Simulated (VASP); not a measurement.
# Electronic density of states of Nb

Nb (space group Im3̄m, No. 229), with a = 3.264 Å. Computed with PBEsol in VASP (14 × 14 × 14 k-points). The cell was relaxed with PBEsol. Zero is the Fermi level.

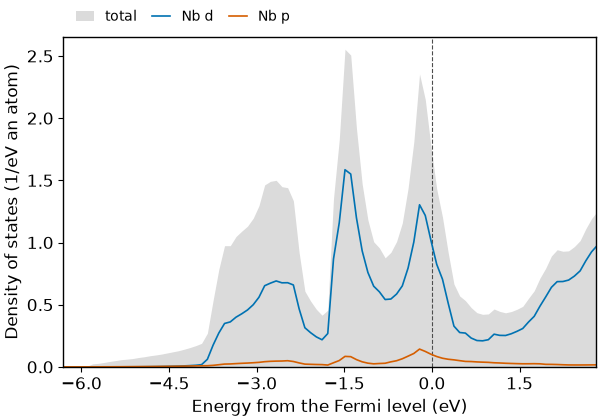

The density of states at the Fermi level is 1.7 per eV and atom; within 0.3 eV of it the states are mostly Nb d (about 55 %). From about −5.8 eV up to zero the filled states follow one another without a break and hold 5 electrons an atom; taken together they are mainly Nb d (about 50 %). The run's other 8 electrons an atom lie deeper. The curves by orbital and the shares of the total count only what lies inside spheres round the atoms; the rest lies between them.

The run (VASP, SCF and DOS, PBEsol, Nb, 1 atom, k-mesh 14×14×14, cutoff 400 eV) took 20 s on 2 MPI ranks of AMD EPYC 7R43 (Zen 3), shared host.
